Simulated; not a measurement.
# Exchange in CrCl₃, computed in two ways

CrCl₃ in the trigonal space group R3̄, with a = 5.996 Å and c = 17.885 Å. Both sets of couplings belong to the same ferromagnetic state, calculated with the PBEsol+U functional (a plane-wave cutoff of 420 eV and 6 × 6 × 6 k-points), with U = 3.5 eV on Cr d. One comes from small turns of the moments, whose directions were held while everything else could respond; the other from the magnetic force theorem: the moments turn rigidly by small angles and nothing else responds. Energies follow E = −Σ J(ij) e(i)·e(j) with each pair counted twice, so J > 0 favours parallel moments.

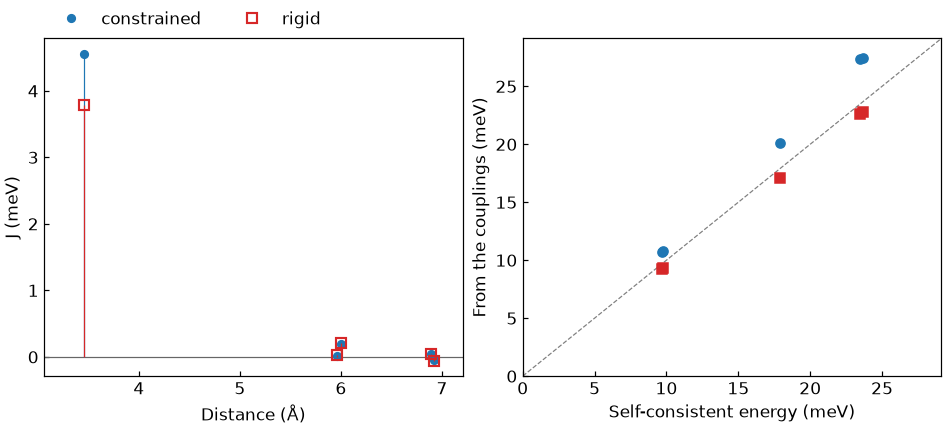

At 3.46 Å, where coupling is strongest, J is 4.56 meV with constrained and 3.79 meV with rigid moments. The second plot sets the energies of five other collinear orders, as the couplings predict them, against self-consistent runs (all per magnetic atom and from this state). The constrained set is off by 3.82 meV at most, the rigid one by 0.91 meV, and the rigid set is closer for every order, which can also be errors that cancel. Rigid moments are the cheaper approximation; they can miss the size of a coupling and at times its sign. The real crystal has ferromagnetic layers that alternate in direction below about 14 K (arXiv:2005.14559); the couplings found here favour parallel layers instead, against experiment. The cell is a computed one from the Materials Project, not a measured one.

What the underlying runs cost (PBEsol+U, spin-polarised, CrCl3, cutoff 420 eV), all on 8 threads of Arm Neoverse N1, shared host:

| run | atoms | k-mesh | runs | wall time |
| --- | --- | --- | --- | --- |
| SCF | 8 | 6×6×6 | 1 | 23 s |
| SCF | 16 | 6×3×6 | 1 | 55 s |
| SCF | 16 | 3×6×6 | 1 | 25 s |
| SCF | 16 | 6×6×3 | 2 | 46 to 48 s each |
| SCF, exchange couplings and bands, from a saved state | 8 | 6×6×6 | 2 | 43 s to 5.6 min each |

Each time is that of one step. Some steps read the files of earlier runs, which need not all be listed here.
